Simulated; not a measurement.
System: Li2Se, space group I4/mmm (No. 139), 3 atoms in the cell, epitaxial (xy) strain −1.2%.

Space group I4/mmm (No. 139). a = 4.180 Å, b = 4.180 Å, c = 6.024 Å, α = 90.00°, β = 90.00°, γ = 90.00°
| atom | site | symmetry | x | y | z |
| --- | --- | --- | --- | --- | --- |
| Li | 4d | -4m2 | 0.0000 | 0.5000 | 0.2500 |
| Se | 2a | 4/mmm | 0.0000 | 0.0000 | 0.0000 |

Computed with an electronic-structure code: DFT, r2SCAN, plane waves, PAW, no spin polarisation, 8×8×8 k mesh, 500 eV cutoff.

What does the calculation give for the electronic structure?

There is a gap; over the k points computed it is 3.42 eV (indirect; the smallest direct gap is 4.16 eV). The upper group of valence states starts about 3.0 eV under the valence-band top, with a gap beneath it; it holds about 6 electrons a cell. Within the window shown, the tallest peak of the filled states lies 1.3 eV under the valence-band top, at about 3.3 states per eV and cell.

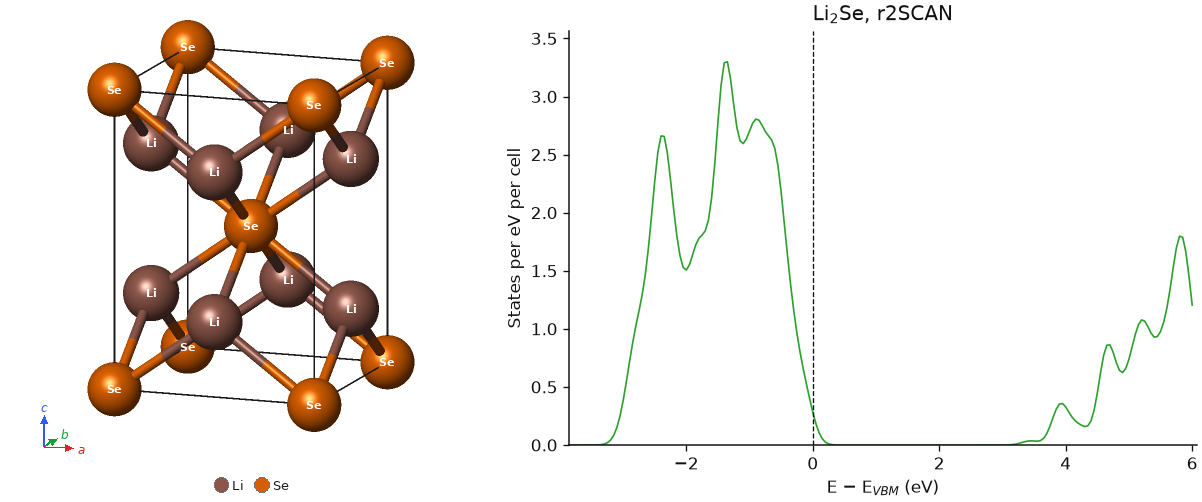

Density of states, beside the structure. Energies are counted from the top of the valence band. The curve is built from the levels of the k mesh with Gaussians 0.3 eV wide, which also blur the band edges.

The r2SCAN single point behind this (3 atoms in its input) took 6.9 s of wall time on 4 threads of Intel Xeon at 2.5 GHz (Skylake/Cascade Lake). Launch command: `dft run input.yaml --threads 4 --pin off --max-ram 5529MiB --backend cpu --events-out ev --progress --plain --runs-dir out`. The host was shared, and the program was a development build.
